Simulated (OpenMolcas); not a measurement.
**Multiconfigurational calculation, with input and output: I⁵⁺**

I⁵⁺. Computed at this level: state-averaged MS-RASPT2, IPEA shift 0.5, imaginary shift 0.1 hartree, closed shells 4d correlated, active space 2 electrons in the shells 5s 5p 5d; RAS3 5d with at most 2 electrons, basis ANO-RCC, DKH2 scalar Hamiltonian, spin-orbit coupling by RASSI with atomic mean-field integrals (OpenMolcas).

## The input
```
&GATEWAY
Coord
1

I 0.0 0.0 0.0
Basis=ANO-RCC
Group=XYZ
NoMove
AngMom=0.0 0.0 0.0
AMFI
&SEWARD
&RASSCF
FileOrb=start.orb
Symmetry=1
Spin=3
nActEl=2 0 0
Inactive=14 9
Ras2=1 3
CIRoot=3 3 1
SDav=3
CIMx=300
Iter=120 100
PrWF=0.3
OrbListing=Nothing
MaxOrb=0
Atom
>>> COPY $Project.JobIph JOBPRE
&RASSCF
FileOrb=start.orb
Symmetry=1
Spin=3
nActEl=2 0 2
Inactive=14 9
Ras2=1 3
Ras3=5 0
CIRoot=3 3 1
SDav=18
CIMx=300
Iter=120 100
PrWF=0.3
OrbListing=Nothing
MaxOrb=0
Thrs=2.0e-7 1.0e-1 5.0e-4
Atom
>>> COPY $Project.JobIph JOB001
&RASSCF
FileOrb=start.orb
Symmetry=1
Spin=1
nActEl=2 0 2
Inactive=14 9
Ras2=1 3
Ras3=5 0
CIRoot=7 7 1
SDav=27
CIMx=300
Iter=120 100
PrWF=0.3
OrbListing=Nothing
MaxOrb=0
Thrs=2.0e-7 1.0e-1 5.0e-4
Atom
>>> COPY $Project.JobIph JOB002
&RASSCF
FileOrb=start.orb
Symmetry=2
Spin=3
nActEl=2 0 2
Inactive=14 9
Ras2=1 3
Ras3=5 0
CIRoot=3 3 1
SDav=18
CIMx=300
Iter=120 100
PrWF=0.3
OrbListing=Nothing
MaxOrb=0
Thrs=2.0e-7 1.0e-1 5.0e-4
Atom
>>> COPY $Project.JobIph JOB003
&RASSCF
FileOrb=start.orb
Symmetry=2
Spin=1
nActEl=2 0 2
Inactive=14 9
Ras2=1 3
Ras3=5 0
CIRoot=3 3 1
SDav=18
CIMx=300
Iter=120 100
PrWF=0.3
OrbListing=Nothing
MaxOrb=0
Thrs=2.0e-7 1.0e-1 5.0e-4
Atom
>>> COPY $Project.JobIph JOB004
&RASSI
NrOfJobIphs=4 3 7 3 3
1 2 3
1 2 3 4 5 6 7
1 2 3
1 2 3
IphNames
JOB001
JOB002
JOB003
JOB004
EJob
SpinOrbit
DIPRint=1.0
SOCoupling=1000.0
Subsets=2
MEES
Property=10
'ANGMOM' 1 'ANGMOM' 2 'ANGMOM' 3 'MLTPL  1' 1 'MLTPL  1' 2 'MLTPL  1' 3
'AMFI' 1 'AMFI' 2 'AMFI' 3 'MLTPL  2' 6
SOProperty=3
'ANGMOM' 1 'ANGMOM' 2 'ANGMOM' 3
>>> COPY JOB001 $Project.JobIph
&CASPT2
Multistate=3 1 2 3
Frozen=9 9
IPEA=0.5
Imaginary=0.1
MaxIter=60
WThr=0.0 0.3 0.05
PrWF=0.5
NoMix
>>> COPY JOB002 $Project.JobIph
&CASPT2
Multistate=7 1 2 3 4 5 6 7
Frozen=9 9
IPEA=0.5
Imaginary=0.1
MaxIter=60
WThr=0.0 0.3 0.05
PrWF=0.5
NoMix
>>> COPY JOB003 $Project.JobIph
&CASPT2
Multistate=3 1 2 3
Frozen=9 9
IPEA=0.5
Imaginary=0.1
MaxIter=60
WThr=0.0 0.3 0.05
PrWF=0.5
NoMix
>>> COPY JOB004 $Project.JobIph
&CASPT2
Multistate=3 1 2 3
Frozen=9 9
IPEA=0.5
Imaginary=0.1
MaxIter=60
WThr=0.0 0.3 0.05
PrWF=0.5
NoMix
```

The file start.orb holds starting orbitals from an earlier step. A driver script formed the levels outside the program, from RASSI's spin-orbit matrix and the CASPT2 energies (for multi-state variants, the effective Hamiltonian), averaged over the components of each term or state. The log and the time are those of the CASPT2 step.

Hardware: 1 CPU thread, shared host.

## Log (extracts)
```
--- CASPT2 ---
Orbital specifications:
      -----------------------

      Symmetry species                           1   2
                                                ag  au
      Frozen orbitals                            9   9
      Inactive orbitals                          5   0
      Active orbitals                            6   3
      Secondary orbitals                        57  50
      Deleted orbitals                           0   0
      Number of basis functions                 77  62
Type of calculation                        MS-CASPT2
      Fock operator                              state-specific
      IPEA shift                                 0.50
      Real shift                                 0.00
      Imaginary shift                            0.10
      The input orbitals will be transformed to quasi-canonical
Reference energy:       -7104.5690324560
      E2 (Non-variational):      -0.4519780070
      Shift correction:          -0.0000707325
      E2 (Variational):          -0.4520487396
      Total energy:           -7105.0210811956
      Residual norm:              0.0000008599
      Reference weight:           0.95151
      Contributions to the CASPT2 correlation energy
      Active & Virtual Only:         -0.0011068159
      One Inactive Excited:          -0.0888187440
      Two Inactive Excited:          -0.3620524472
Reference energy:       -7104.5690324556
      E2 (Non-variational):      -0.4519779774
      Shift correction:          -0.0000707325
      E2 (Variational):          -0.4520487099
      Total energy:           -7105.0210811655
      Residual norm:              0.0000008599
      Reference weight:           0.95151
      Contributions to the CASPT2 correlation energy
      Active & Virtual Only:         -0.0011068155
      One Inactive Excited:          -0.0888187147
      Two Inactive Excited:          -0.3620524472
::    CASPT2 Root  1     Total energy:  -7105.02108120
::    CASPT2 Root  2     Total energy:  -7105.02108117
::    CASPT2 Root  3     Total energy:  -7105.02108117
::    MS-CASPT2 Root  1     Total energy:  -7105.02108120
::    MS-CASPT2 Root  2     Total energy:  -7105.02108117
::    MS-CASPT2 Root  3     Total energy:  -7105.02108117
--- CASPT2 ---
Orbital specifications:
      -----------------------

      Symmetry species                           1   2
                                                ag  au
      Frozen orbitals                            9   9
      Inactive orbitals                          5   0
      Active orbitals                            6   3
      Secondary orbitals                        57  50
      Deleted orbitals                           0   0
      Number of basis functions                 77  62
Type of calculation                        MS-CASPT2
      Fock operator                              state-specific
      IPEA shift                                 0.50
      Real shift                                 0.00
      Imaginary shift                            0.10
      The input orbitals will be transformed to quasi-canonical
Reference energy:       -7105.5200777069
      E2 (Non-variational):      -0.4686245008
      Shift correction:          -0.0000695946
      E2 (Variational):          -0.4686940954
      Total energy:           -7105.9887718023
      Residual norm:              0.0000006834
      Reference weight:           0.95049
      Contributions to the CASPT2 correlation energy
      Active & Virtual Only:         -0.0048240984
      One Inactive Excited:          -0.1014990509
      Two Inactive Excited:          -0.3623013516
Reference energy:       -7104.5828751573
      E2 (Non-variational):      -0.4317855269
      Shift correction:          -0.0000652027
      E2 (Variational):          -0.4318507296
      Total energy:           -7105.0147258870
      Residual norm:              0.0000000816
      Reference weight:           0.95514
      Contributions to the CASPT2 correlation energy
      Active & Virtual Only:         -0.0017022072
      One Inactive Excited:          -0.0685052774
      Two Inactive Excited:          -0.3615780424
::    CASPT2 Root  1     Total energy:  -7105.98877180
::    CASPT2 Root  2     Total energy:  -7105.01472589
::    CASPT2 Root  3     Total energy:  -7105.01487771
::    CASPT2 Root  4     Total energy:  -7105.01487770
::    CASPT2 Root  5     Total energy:  -7105.01472748
::    CASPT2 Root  6     Total energy:  -7105.01479974
::    CASPT2 Root  7     Total energy:  -7104.89476445
::    MS-CASPT2 Root  1     Total energy:  -7105.99119561
::    MS-CASPT2 Root  2     Total energy:  -7105.01487887
::    MS-CASPT2 Root  3     Total energy:  -7105.01487663
::    MS-CASPT2 Root  4     Total energy:  -7105.01480130
::    MS-CASPT2 Root  5     Total energy:  -7105.01472748
::    MS-CASPT2 Root  6     Total energy:  -7105.01472588
::    MS-CASPT2 Root  7     Total energy:  -7104.89233901
--- CASPT2 ---
Orbital specifications:
      -----------------------

      Symmetry species                           1   2
                                                ag  au
      Frozen orbitals                            9   9
      Inactive orbitals                          5   0
      Active orbitals                            6   3
      Secondary orbitals                        57  50
      Deleted orbitals                           0   0
      Number of basis functions                 77  62
Type of calculation                        MS-CASPT2
      Fock operator                              state-specific
      IPEA shift                                 0.50
      Real shift                                 0.00
      Imaginary shift                            0.10
      The input orbitals will be transformed to quasi-canonical
Reference energy:       -7105.1169127786
      E2 (Non-variational):      -0.4408855439
      Shift correction:          -0.0000598200
      E2 (Variational):          -0.4409453639
      Total energy:           -7105.5578581425
      Residual norm:              0.0000004060
      Reference weight:           0.95500
      Contributions to the CASPT2 correlation energy
      Active & Virtual Only:         -0.0008639012
      One Inactive Excited:          -0.0780569794
      Two Inactive Excited:          -0.3619646632
Reference energy:       -7105.1169127786
      E2 (Non-variational):      -0.4408778535
      Shift correction:          -0.0000598002
      E2 (Variational):          -0.4409376537
      Total energy:           -7105.5578504322
      Residual norm:              0.0000003902
      Reference weight:           0.95501
      Contributions to the CASPT2 correlation energy
      Active & Virtual Only:         -0.0008562294
      One Inactive Excited:          -0.0780569608
      Two Inactive Excited:          -0.3619646633
::    CASPT2 Root  1     Total energy:  -7105.55785814
::    CASPT2 Root  2     Total energy:  -7105.55785043
::    CASPT2 Root  3     Total energy:  -7105.55785822
::    MS-CASPT2 Root  1     Total energy:  -7105.55785822
::    MS-CASPT2 Root  2     Total energy:  -7105.55785814
::    MS-CASPT2 Root  3     Total energy:  -7105.55785043
--- CASPT2 ---
Orbital specifications:
      -----------------------

      Symmetry species                           1   2
                                                ag  au
      Frozen orbitals                            9   9
      Inactive orbitals                          5   0
      Active orbitals                            6   3
      Secondary orbitals                        57  50
      Deleted orbitals                           0   0
      Number of basis functions                 77  62
Type of calculation                        MS-CASPT2
      Fock operator                              state-specific
      IPEA shift                                 0.50
      Real shift                                 0.00
      Imaginary shift                            0.10
      The input orbitals will be transformed to quasi-canonical
Reference energy:       -7104.9319503370
      E2 (Non-variational):      -0.4873467156
      Shift correction:          -0.0000913177
      E2 (Variational):          -0.4874380333
      Total energy:           -7105.4193883703
      Residual norm:              0.0000000492
      Reference weight:           0.94444
      Contributions to the CASPT2 correlation energy
      Active & Virtual Only:         -0.0070500880
      One Inactive Excited:          -0.1183137929
      Two Inactive Excited:          -0.3619828347
Reference energy:       -7104.9319503370
      E2 (Non-variational):      -0.4873467308
      Shift correction:          -0.0000913177
      E2 (Variational):          -0.4874380486
      Total energy:           -7105.4193883856
      Residual norm:              0.0000000492
      Reference weight:           0.94444
      Contributions to the CASPT2 correlation energy
      Active & Virtual Only:         -0.0070500911
      One Inactive Excited:          -0.1183138051
      Two Inactive Excited:          -0.3619828347
::    CASPT2 Root  1     Total energy:  -7105.41938837
::    CASPT2 Root  2     Total energy:  -7105.41938839
::    CASPT2 Root  3     Total energy:  -7105.41938699
::    MS-CASPT2 Root  1     Total energy:  -7105.41938839
::    MS-CASPT2 Root  2     Total energy:  -7105.41938837
::    MS-CASPT2 Root  3     Total energy:  -7105.41938699
```

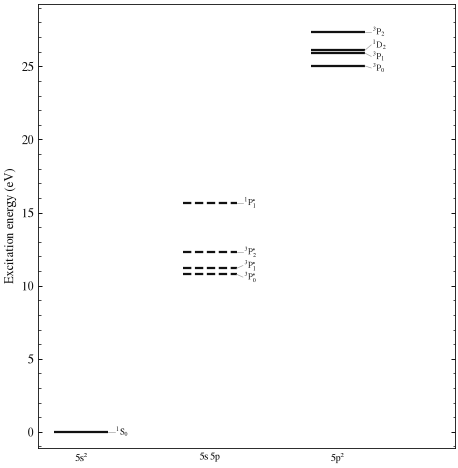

Level diagram of I⁵⁺. The lowest level is 5s² ¹S₀. The first excited level, 5s 5p ³P°₀, lies at 10.8 eV. It is also the lowest level of opposite parity. The leading LS term holds 90 % of a level on average, 100 % of the ground level. Spin-orbit coupling puts the ground level 0.00105 eV below the lowest spin-free term.

```
Configuration  Level  E (eV)  LS purity (%)
          5s²    ¹S₀       0            100
        5s 5p   ³P°₀   10.78            100
        5s 5p   ³P°₁   11.18             98
        5s 5p   ³P°₂   12.30            100
        5s 5p   ¹P°₁   15.67             98
          5p²    ³P₀   25.03             93
          5p²    ³P₁   25.91            100
          5p²    ¹D₂   26.09             63
          5p²    ³P₂   27.37             63
```

## Key numbers

- outcome: converged
- lowest level: 5s² ¹S₀
- first excited level: 5s 5p ³P°₀, 86,933 cm⁻¹ (measured: 85,666)
- energy of the lowest spin-free term: −7105.99120 hartree
- energy of the lowest spin-orbit level: −7105.99123 hartree
- CASPT2 correlation energy: −0.4711 hartree
- largest spread among components of a term: 33.6 cm⁻¹
- lowest reference weight: 0.943
- wall time: 20 s

## Notes

Caveats: extra active shells serve correlation only, their own levels not computed; only configurations of the active space are included.
